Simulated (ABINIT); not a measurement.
# Electron bands of AgCl

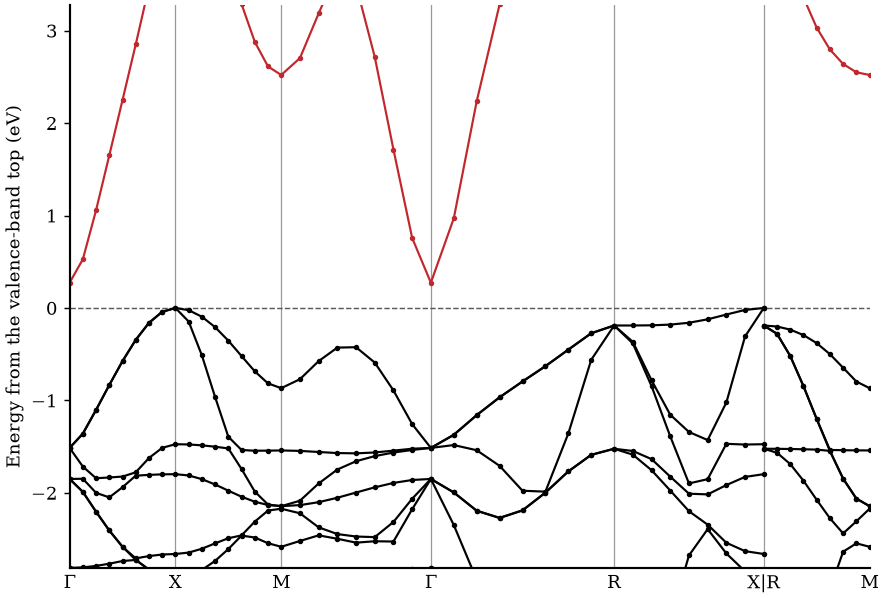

AgCl in the cubic space group Pm3̄m, a = 3.434 Å. The plot shows bands taken from an LDA calculation by ABINIT (a plane-wave cutoff of 1061 eV). Dots are the computed points. Zero is the top of the valence band.

Along this path the valence-band top lies at X and the conduction-band bottom at Γ. The gap between them is 0.27 eV and indirect; the smallest vertical gap is 1.79 eV, at Γ. LDA as a rule gives too small a gap, so the measured one is probably larger. The run leaves out spin–orbit coupling, which splits some of these bands by up to a few tenths of an eV. This is not the usual form of AgCl, which has the space group Fm3̄m.

| point | highest filled (eV) | lowest empty (eV) | difference (eV) |
| --- | --- | --- | --- |
| Γ | −1.51 | 0.27 | 1.79 |
| X | 0.00 | 4.62 | 4.62 |
| M | −0.87 | 2.52 | 3.39 |
| R | −0.19 | 4.51 | 4.70 |

Some of these levels lie outside the frame of the plot.

Wall times in the study that this comes from, which may hold more runs than are used here (ABINIT, LDA, AgCl, 2 atoms, cutoff 39 Ha), all on 4 MPI ranks of Arm Neoverse V1, shared host:

| run | k-mesh | wall time |
| --- | --- | --- |
| SCF | 6×6×6 | 11 s |
| bands | – | 14 s |

Each time is that of one step. Some steps read the files of earlier runs, which need not all be listed here.
